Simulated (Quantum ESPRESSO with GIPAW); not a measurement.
# SiO2: NMR parameters from first principles

Wanted: NMR shieldings for each site of SiO2.

Method: DFT, PBEsol, plane-wave PAW (pslibrary 1.0.0 recipes), scalar-relativistic, GIPAW; a patched development version of the program, in Quantum ESPRESSO with GIPAW 8.0dev (patched build).

### 1. The starting structure

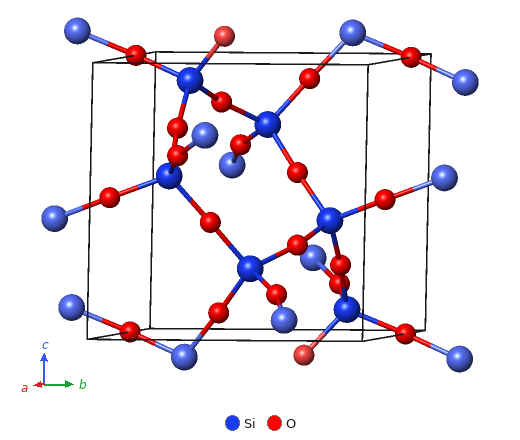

Start, viewed slightly off an axis; silicon blue, oxygen red. Some periodic images of atoms are drawn too.

The cell is a computed entry of the Materials Project; it need not be the form that is stable at ambient conditions.

This structure had its atoms relaxed beforehand (DFT, PBEsol, plane-wave PAW (pslibrary 1.0.0 recipes), Quantum ESPRESSO with GIPAW), starting from the database entry, since shieldings follow bond lengths closely.

### 2. The SCF step

First the ground state. The response equations take the occupied wavefunctions as exact, so conv_thr is set much tighter than for an energy. No empty states are asked for: the response is solved without them. The mesh has a spacing of 0.50 Å⁻¹ at most. The PAW files were made with ld1.x from the pslibrary 1.0.0 recipes, with GIPAW reconstruction switched on.

The input, scf.in:

```
&control
  calculation = 'scf'
  prefix = 'x'
  outdir = './tmp/'
  pseudo_dir = './'
/
&system
  ibrav = 0
  nat = 18
  ntyp = 2
  ecutwfc = 55
  ecutrho = 330
  nbnd = 48
/
&electrons
  conv_thr = 1.0d-10
  mixing_beta = 0.7
  electron_maxstep = 100
/
ATOMIC_SPECIES
  Si 28.085 Si.pbesol-n-kjpaw_psl.1.0.0-gipaw.UPF
  O 15.999 O.pbesol-n-kjpaw_psl.1.0.0-gipaw.UPF
CELL_PARAMETERS angstrom
  7.30055052 0.00000000 0.00000000
  -3.65027526 6.32246221 0.00000000
  0.00000000 0.00000000 7.00512373
ATOMIC_POSITIONS crystal
  Si 0.23289261 0.76710739 0.08333333
  Si 0.76710739 0.53421479 0.25000000
  Si 0.76710739 0.23289261 0.58333333
  Si 0.23289261 0.46578521 0.75000000
  Si 0.46578521 0.23289261 0.91666667
  Si 0.53421479 0.76710739 0.41666667
  O 0.68502338 -0.00000000 0.50000000
  O 0.38785499 0.61214501 0.58333333
  O 0.38785499 0.77570998 0.25000000
  O -0.00000000 0.31497662 0.66666667
  O 0.31497662 0.00000000 -0.00000000
  O 0.22429002 0.61214501 0.91666667
  O 0.61214501 0.22429002 0.75000000
  O 0.31497662 0.31497662 0.83333333
  O 0.68502338 0.68502338 0.33333333
  O 0.77570998 0.38785499 0.41666667
  O 0.00000000 0.68502338 0.16666667
  O 0.61214501 0.38785499 0.08333333
K_POINTS automatic
  2 2 2 1 1 1
```

The run is started by

```sh
$ mpirun -np 4 pw.x -nk 2 -in scf.in > scf.out
```

What it wrote:

```text
using ibrav=0 with symmetry is DISCOURAGED, use correct ibrav instead

     bravais-lattice index     =            0
     lattice parameter (alat)  =      13.7960  a.u.
     unit-cell volume          =    2181.9976 (a.u.)^3
     number of atoms/cell      =           18
     number of atomic types    =            2
     number of electrons       =        96.00
     number of Kohn-Sham states=           48
     kinetic-energy cutoff     =      55.0000  Ry
     charge density cutoff     =     330.0000  Ry
     scf convergence threshold =      1.0E-10
     mixing beta               =       0.7000
     number of iterations used =            8  plain     mixing
     Exchange-correlation= SLA-PW-PSX-PSC
                           (   1   4  10   8   0   0   0)
[...]
Si                4.00    28.08500     Si( 1.00)
     O                 6.00    15.99900     O ( 1.00)

     12 Sym. Ops. (no inversion) found (10 have fractional translation)
[...]
number of k points=     2
[...]
Dense  grid:   220799 G-vectors     FFT dimensions: (  80,  80,  90)

     Smooth grid:   120291 G-vectors     FFT dimensions: (  72,  72,  72)

     Check: negative core charge=   -0.000003

     Initial potential from superposition of free atoms

     starting charge      95.9967, renormalised to      96.0000
     Starting wfcs are   72 randomized atomic wfcs

     Self-consistent Calculation

     iteration #  1     ecut=    55.00 Ry     beta= 0.70
     Davidson diagonalization with overlap
     ethr =  1.00E-02,  avg # of iterations =  2.0

     total energy              =    -765.70317721 Ry
     estimated scf accuracy    <       5.73358309 Ry

     iteration #  2     ecut=    55.00 Ry     beta= 0.70
     Davidson diagonalization with overlap
     ethr =  5.97E-03,  avg # of iterations =  7.0

     total energy              =    -769.26811251 Ry
     estimated scf accuracy    <       1.85502698 Ry

     iteration #  3     ecut=    55.00 Ry     beta= 0.70
     Davidson diagonalization with overlap
     ethr =  1.93E-03,  avg # of iterations =  4.0

     total energy              =    -769.29953044 Ry
     estimated scf accuracy    <       0.58635845 Ry

[...]
c_bands:  3 eigenvalues not converged
[...]
total energy              =    -769.77276682 Ry
[...]
iteration # 30     ecut=    55.00 Ry     beta= 0.70
     Davidson diagonalization with overlap
     ethr =  1.09E-12,  avg # of iterations =  6.0

     total energy              =    -769.77276682 Ry
     estimated scf accuracy    <          3.3E-10 Ry

     iteration # 31     ecut=    55.00 Ry     beta= 0.70
     Davidson diagonalization with overlap
     ethr =  3.43E-13,  avg # of iterations =  4.0

     End of self-consistent calculation
     [one-electron energies left out]

!    total energy              =    -769.77276682 Ry
     total all-electron energy =     -5276.413231 Ry
     estimated scf accuracy    <          3.5E-12 Ry

     The total energy is the sum of the following terms:
     one-electron contribution =    -405.23031081 Ry
     hartree contribution      =     246.25086672 Ry
     xc contribution           =    -127.41930975 Ry
     ewald contribution        =    -166.03432426 Ry
     one-center paw contrib.   =    -317.33968873 Ry

     convergence has been achieved in  31 iterations
[...]
JOB DONE.
```

The job ended after 2 min (4 MPI ranks of Arm Neoverse V1, shared host; peak memory 1.3 GiB; 7.9 min of CPU time).

It converged in 31 cycles to an estimated accuracy of 4e-12 Ry, on 2 irreducible k-points.

### 3. GIPAW: job nmr

The job finds the current that a weak uniform field induces (applied as a long wave, q_gipaw) and the field that this current makes at each nucleus. On atoms with p or d valence electrons much of the paramagnetic part arises close to the nucleus, where the PAW partial waves rebuild the true states. pawproj makes the reconstruction use the PAW data sets' own projectors.

The input, nmr.in:

```
&inputgipaw
  job = 'nmr'
  prefix = 'x'
  tmp_dir = './tmp/'
  restart_mode = 'from_scratch'
  verbosity = 'low'
  q_gipaw = 0.01
  spline_ps = .true.
  conv_threshold = 1.0d-11
  use_nmr_macroscopic_shape = .false.
  pawproj(1) = .true.
  pawproj(2) = .true.
/
```

The run is started by

```sh
$ mpirun -np 4 gipaw.x -in nmr.in > nmr.out
```

What it wrote:

```text
[banner, memory and clock lines left out]
[a note of our patched build left out]

     Parallelizing q-star over 1 images

     IMPORTANT: XC functional enforced from input :
     Exchange-correlation= PBESOL
                           (   1   4  10   8   0   0   0)
     Any further DFT definition will be discarded
     Please, verify this is what you really want

     Check: negative core charge=   -0.000003
[...]
WARNING: some symmetry operations do not permute x, y and z, so the susceptibility and the shape term are
     wrong: all shieldings move alike (in wurtzite BN nosym gave 13 and 6 ppm more at 3 and 6 points an axis).
     Run pw.x with nosym, and raise the mesh until the susceptibility stays

     alpha_pv=     38.0233 eV

     spline_ps is .false., expect some extrapolation errors

     q-space interpolation up to    66.00 Rydberg

     GIPAW job: nmr
     NMR macroscopic correction: no
[...]
Computing the magnetic susceptibility     isolve=0    ethr=  0.1000E-10
     Starting from scratch
     k-point #    1 of     2      pool #  1    cpu time:       2.1
[...]
End of magnetic susceptibility calculation

     f-sum rule (1st term):
           -90.3403          0.0000          0.0000
            -0.0000        -90.3403          0.0000
             0.0000          0.0000        -90.3376

     f-sum rule (2nd term):
            -2.0768          0.0000         -0.0000
             0.0000         -2.0768         -0.0000
             0.0000          0.0000         -2.0783

     f-sum rule (should be   -92.4117):
           -92.4171          0.0000         -0.0000
            -0.0000        -92.4171         -0.0000
             0.0000          0.0000        -92.4159

[... susceptibilities left out ...]
     Contributions to the NMR chemical shifts: -------------------------------

     Macroscopic shape contribution in ppm:                    0.00
             0.0000          0.0000          0.0000
             0.0000          0.0000          0.0000
             0.0000          0.0000          0.0000

     Core contribution in ppm:

     Atom  1  Si  pos: ( -0.150661  0.664334  0.079961)  core sigma:         836.91
     Atom  2  Si  pos: (  0.500000  0.462644  0.239883)  core sigma:         836.91
     Atom  3  Si  pos: (  0.650661  0.201691  0.559728)  core sigma:         836.91
     Atom  4  Si  pos: (  0.000000  0.403382  0.719650)  core sigma:         836.91
     Atom  5  Si  pos: (  0.349339  0.201691  0.879572)  core sigma:         836.91
     Atom  6  Si  pos: (  0.150661  0.664334  0.399806)  core sigma:         836.91
     Atom  7  O   pos: (  0.685023  0.000000  0.479767)  core sigma:         270.50
     Atom  8  O   pos: (  0.081782  0.530133  0.559728)  core sigma:         270.50
     Atom  9  O   pos: (  0.000000  0.671785  0.239883)  core sigma:         270.50
     Atom 10  O   pos: ( -0.157488  0.272778  0.639689)  core sigma:         270.50
     Atom 11  O   pos: (  0.314977  0.000000  0.000000)  core sigma:         270.50
     Atom 12  O   pos: ( -0.081782  0.530133  0.879572)  core sigma:         270.50
     Atom 13  O   pos: (  0.500000  0.194241  0.719650)  core sigma:         270.50
     Atom 14  O   pos: (  0.157488  0.272778  0.799611)  core sigma:         270.50
     Atom 15  O   pos: (  0.342512  0.593248  0.319845)  core sigma:         270.50
     Atom 16  O   pos: (  0.581782  0.335892  0.399806)  core sigma:         270.50
     Atom 17  O   pos: ( -0.342512  0.593248  0.159922)  core sigma:         270.50
     Atom 18  O   pos: (  0.418218  0.335892  0.079961)  core sigma:         270.50

     Bare contribution in ppm:

     Atom  1  Si  pos: ( -0.150661  0.664334  0.079961)  bare sigma:         -24.21
[...]
Atom  2  Si  pos: (  0.500000  0.462644  0.239883)  bare sigma:         -24.21
[...]
Atom  3  Si  pos: (  0.650661  0.201691  0.559728)  bare sigma:         -24.21
[...]
Atom  4  Si  pos: (  0.000000  0.403382  0.719650)  bare sigma:         -24.21
[...]
Atom  5  Si  pos: (  0.349339  0.201691  0.879572)  bare sigma:         -24.21
[...]
Atom  6  Si  pos: (  0.150661  0.664334  0.399806)  bare sigma:         -24.21
[...]
Atom  7  O   pos: (  0.685023  0.000000  0.479767)  bare sigma:          64.58
[...]
Atom  8  O   pos: (  0.081782  0.530133  0.559728)  bare sigma:          64.19
[...]
Atom  9  O   pos: (  0.000000  0.671785  0.239883)  bare sigma:          64.19
[...]
Atom 10  O   pos: ( -0.157488  0.272778  0.639689)  bare sigma:          64.58
[...]
Atom 11  O   pos: (  0.314977  0.000000  0.000000)  bare sigma:          64.58
[...]
Atom 12  O   pos: ( -0.081782  0.530133  0.879572)  bare sigma:          64.19
[...]
Atom 13  O   pos: (  0.500000  0.194241  0.719650)  bare sigma:          64.19
[...]
Atom 14  O   pos: (  0.157488  0.272778  0.799611)  bare sigma:          64.58
[...]
Atom 15  O   pos: (  0.342512  0.593248  0.319845)  bare sigma:          64.58
[...]
Atom  5  Si  pos: (  0.349339  0.201691  0.879572)  para_oo sigma:          -3.91
[...]
Atom  6  Si  pos: (  0.150661  0.664334  0.399806)  para_oo sigma:          -3.91
[...]
Atom  7  O   pos: (  0.685023  0.000000  0.479767)  para_oo sigma:          -2.26
[...]
Atom  8  O   pos: (  0.081782  0.530133  0.559728)  para_oo sigma:          -2.18
[...]
Atom  9  O   pos: (  0.000000  0.671785  0.239883)  para_oo sigma:          -2.18
[...]
Atom 10  O   pos: ( -0.157488  0.272778  0.639689)  para_oo sigma:          -2.26
[...]
Atom 11  O   pos: (  0.314977  0.000000  0.000000)  para_oo sigma:          -2.26
[...]
Atom 12  O   pos: ( -0.081782  0.530133  0.879572)  para_oo sigma:          -2.18
[...]
Atom 13  O   pos: (  0.500000  0.194241  0.719650)  para_oo sigma:          -2.18
[...]
Atom 14  O   pos: (  0.157488  0.272778  0.799611)  para_oo sigma:          -2.26
[...]
Atom 15  O   pos: (  0.342512  0.593248  0.319845)  para_oo sigma:          -2.26
[...]
Atom 16  O   pos: (  0.581782  0.335892  0.399806)  para_oo sigma:          -2.18
[...]
Atom 17  O   pos: ( -0.342512  0.593248  0.159922)  para_oo sigma:          -2.26
[...]
Atom 18  O   pos: (  0.418218  0.335892  0.079961)  para_oo sigma:          -2.18
[...]
Paramagnetic US L_R Q_R contribution in ppm:

     Atom  1  Si  pos: ( -0.150661  0.664334  0.079961)  para_lq sigma:           2.89
[...]
Atom  2  Si  pos: (  0.500000  0.462644  0.239883)  para_lq sigma:           2.89
[...]
Atom  3  Si  pos: (  0.650661  0.201691  0.559728)  para_lq sigma:           2.89
[...]
Atom  4  Si  pos: (  0.000000  0.403382  0.719650)  para_lq sigma:           2.89
[...]
Atom  5  Si  pos: (  0.349339  0.201691  0.879572)  para_lq sigma:           2.89
[...]
Atom  6  Si  pos: (  0.150661  0.664334  0.399806)  para_lq sigma:           2.89
[...]
Atom  7  O   pos: (  0.685023  0.000000  0.479767)  para_lq sigma:        -201.84
[...]
Atom  8  O   pos: (  0.081782  0.530133  0.559728)  para_lq sigma:        -202.27
[...]
Atom  9  O   pos: (  0.000000  0.671785  0.239883)  para_lq sigma:        -202.27
[...]
Atom 10  O   pos: ( -0.157488  0.272778  0.639689)  para_lq sigma:        -201.84
[...]
Atom 11  O   pos: (  0.314977  0.000000  0.000000)  para_lq sigma:        -201.84
[...]
Atom 12  O   pos: ( -0.081782  0.530133  0.879572)  para_lq sigma:        -202.27
[...]
Atom 13  O   pos: (  0.500000  0.194241  0.719650)  para_lq sigma:        -202.27
[...]
Atom 14  O   pos: (  0.157488  0.272778  0.799611)  para_lq sigma:        -201.84
[...]
Atom 15  O   pos: (  0.342512  0.593248  0.319845)  para_lq sigma:        -201.84
[...]
Atom 16  O   pos: (  0.581782  0.335892  0.399806)  para_lq sigma:        -202.27
[...]
Atom 17  O   pos: ( -0.342512  0.593248  0.159922)  para_lq sigma:        -201.84
[...]
Atom 18  O   pos: (  0.418218  0.335892  0.079961)  para_lq sigma:        -202.27
[...]
Total NMR chemical shifts in ppm: ---------------------------------------
     (adopting the Simpson convention for anisotropy and asymmetry)-----------

     Atom  1  Si  pos: ( -0.150661  0.664334  0.079961)  Total sigma:         450.68
           451.2167          1.2916         -2.8595
             1.2916        452.7082         -4.9529
            -0.7478         -1.2952        448.1287

     Si      1    anisotropy:      6.89    eta:    0.9070
[...]
Atom  2  Si  pos: (  0.500000  0.462644  0.239883)  Total sigma:         450.68
[... its tensor is left out ...]
     Atom  3  Si  pos: (  0.650661  0.201691  0.559728)  Total sigma:         450.68
[... its tensor is left out ...]
     Atom  4  Si  pos: (  0.000000  0.403382  0.719650)  Total sigma:         450.68
[... its tensor is left out ...]
     Atom  5  Si  pos: (  0.349339  0.201691  0.879572)  Total sigma:         450.68
[... its tensor is left out ...]
     Atom  6  Si  pos: (  0.150661  0.664334  0.399806)  Total sigma:         450.68
[... its tensor is left out ...]
     Atom  7  O   pos: (  0.685023  0.000000  0.479767)  Total sigma:         220.69
           189.8709         -0.0000         -0.0000
            -0.0000        270.5559         33.4883
             0.0000         33.5124        201.6327

     O       7    anisotropy:     95.20    eta:    0.0290
[...]
Atom  8  O   pos: (  0.081782  0.530133  0.559728)  Total sigma:         219.61
           197.9595         20.5216        -24.3751
            20.5216        221.6558        -42.2189
           -24.3144        -42.1137        239.2198

     O       8    anisotropy:     98.29    eta:    0.0225
[...]
Atom  9  O   pos: (  0.000000  0.671785  0.239883)  Total sigma:         219.61
[... its tensor is left out ...]
     Atom 10  O   pos: ( -0.157488  0.272778  0.639689)  Total sigma:         220.69
[... its tensor is left out ...]
     Atom 11  O   pos: (  0.314977  0.000000  0.000000)  Total sigma:         220.69
[... its tensor is left out ...]
     Atom 12  O   pos: ( -0.081782  0.530133  0.879572)  Total sigma:         219.61
[... its tensor is left out ...]
     Atom 13  O   pos: (  0.500000  0.194241  0.719650)  Total sigma:         219.61
[... its tensor is left out ...]
     Atom 14  O   pos: (  0.157488  0.272778  0.799611)  Total sigma:         220.69
[... its tensor is left out ...]
     Atom 15  O   pos: (  0.342512  0.593248  0.319845)  Total sigma:         220.69
[... its tensor is left out ...]
     Atom 16  O   pos: (  0.581782  0.335892  0.399806)  Total sigma:         219.61
[... its tensor is left out ...]
     Atom 17  O   pos: ( -0.342512  0.593248  0.159922)  Total sigma:         220.69
[... its tensor is left out ...]
     Atom 18  O   pos: (  0.418218  0.335892  0.079961)  Total sigma:         219.61
[... its tensor is left out ...]
```

Wall time 6.9 min (4 MPI ranks); peak memory 1.1 GiB; 28 min of CPU time.

The f-sum rule is met to 0.0054 of 92.4 (0.006 %). Converged shieldings require that this miss be small, but a small miss does not prove them. gipaw.x warns that with these symmetry operations the susceptibility and the shape term are unreliable; the other terms are not touched.

From the symmetric part of each tensor, with principal values σ11 ≤ σ22 ≤ σ33: σ_iso is their mean, the span is σ33 − σ11 and the skew 3(σ_iso − σ22)/span. (gipaw.x prints an anisotropy in another convention.)

```
site  atom no.  atoms in cell  σ_iso (ppm)  span (ppm)  skew
  Si         1              6        450.7         9.0  0.07
O(1)         7              6        220.7        96.1  0.96
O(2)         8              6        219.6        99.0  0.97
```

The macroscopic shape term is switched off. For a spherical sample the valence susceptibility of this run would add about 6 ppm to every site, a rough estimate, since the susceptibility converges slowly and lacks part of the PAW terms, above all in hexagonal and trigonal cells. Differences within the crystal don't depend on it, but shieldings of different compounds can't be compared to better than a few ppm without it.

In this run the largest span is that of O(2) (site symmetry 2), with principal values 186.1, 187.6 and 285.1 ppm.

17O also has a quadrupolar coupling here. It is not given: on PAW files the efg job of this gipaw.x leaves out the augmentation charge of neighbouring atoms and can miss by tens of per cent.

### 4. From shieldings to shifts

Covalently bonded atoms count as neighbours within 1.18 times the sum of their radii. Otherwise a cation's neighbours lie within 1.2 times its shortest bond (1.3 for large cations, each anion's radius taken off where they differ), and an anion's are the cations that count it.

```
site  atom no.  atoms in cell            surroundings  bonds (Å)  σ_iso (ppm)
  Si         1              6                SiO4, Q4      1.604        450.7
O(1)         7              6  bridging Si-O-Si, 162°      1.604        220.7
O(2)         8              6  bridging Si-O-Si, 176°      1.605        219.6
```

The 2 O sites spread over 1.1 ppm in shielding, from O(2) (least shielded) to O(1).

### 5. Other settings and structures

Each row names what was changed: another functional shows how far the paramagnetic term hangs on the exchange-correlation form.

Changes of σ_iso (ppm) against the run above (PBEsol, cutoffs 55 and 330 Ry, mesh 2×2×2, 36 min). Times are CPU times of pw.x and gipaw.x together, on 4 MPI ranks of Arm Neoverse V1, shared host; on a shared host they are rough.

```
run  CPU time  f-sum miss    Si  O(1)  O(2)
PBE    34 min      0.0053  +4.3  +4.3  +4.4
```

### 6. Outcome

| Quantity | Value |
| --- | --- |
| 29Si shielding without shape term | 450.7 ppm |
| 17O shielding without shape term | 219.6, 220.7 ppm |

**Reading.** 29Si has one site (SiO4, Q4), with isotropic shielding 450.7 ppm (shape term left out). A shift needs a reference, δ = σ_ref − σ, fixed on measured compounds; for 29Si of this kind at this level too few were at hand, or they scattered too widely about a line, so none is given. A finer mesh and a higher cutoff were not carried through on these files. The largest change with the functional is 4.4 ppm in absolute shielding; part of that drops out once each functional has its own reference line. This build of gipaw.x prints that it is not audited and that its numbers are no references by themselves. It also reports spline_ps as false although the input sets it; why was not traced. pw.x warned of eigenvalues not converged in some cycles of 1 ground-state run, which then met the threshold.

[Banner, clock, file and message-heading lines were taken out of the pw.x and gipaw.x logs.]

[Logs are printed without paths, hosts, clocks, repeated set-up lines and the standing remarks that a program may print on its own settings, such as how far it seeks lower states.]

[Hosts, paths, dates, database ids (printed as entryN), source tags and the programs' standing remarks are cut or masked in the printed files.]

[Where no reference line passes its bar on scatter, no shift is given, so a measured shift of this compound may stand uncompared.]
